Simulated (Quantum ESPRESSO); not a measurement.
# Re₂C: crystal structure

Re₂C in the hexagonal space group P6₃/mmc; a = 2.835 Å and c = 9.821 Å. The picture shows the structure after relaxing cell and atoms with PBEsol in Quantum ESPRESSO.

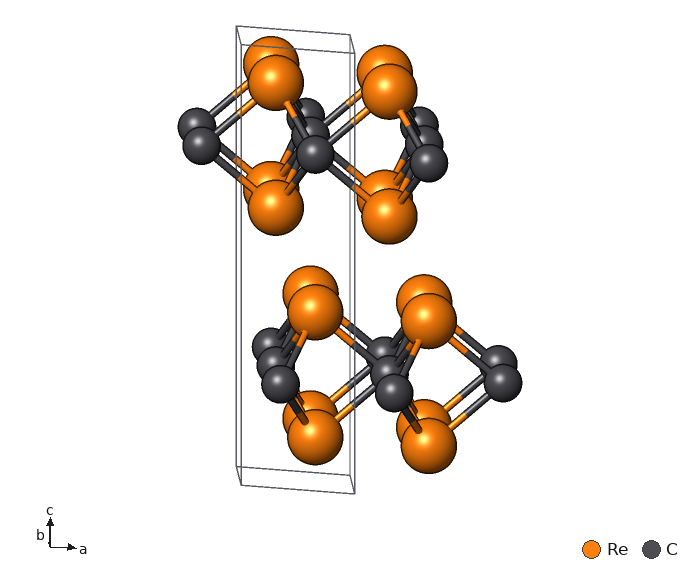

Thin lines mark the conventional cell. Atoms beyond the cell are drawn where they complete the neighbours of those inside.

Each Re has three C neighbours, 2.15 Å away. Each C is bound to six Re. The bonds drawn link the atoms into layers; none run from one layer to the next.

The conventional cell holds 2 formula units in 68.4 Å³, which makes a density of 18.68 g/cm³.

Measured cost: 2.4 min on 4 MPI ranks of Intel Xeon Platinum 8488C (Sapphire Rapids), shared host (Quantum ESPRESSO's pw.x, cell relaxation, PBEsol, Re2C, 6 atoms, k-mesh 12×12×4, cutoff 612.3 eV).

[This study's Quantum ESPRESSO runs used version 7.5.]
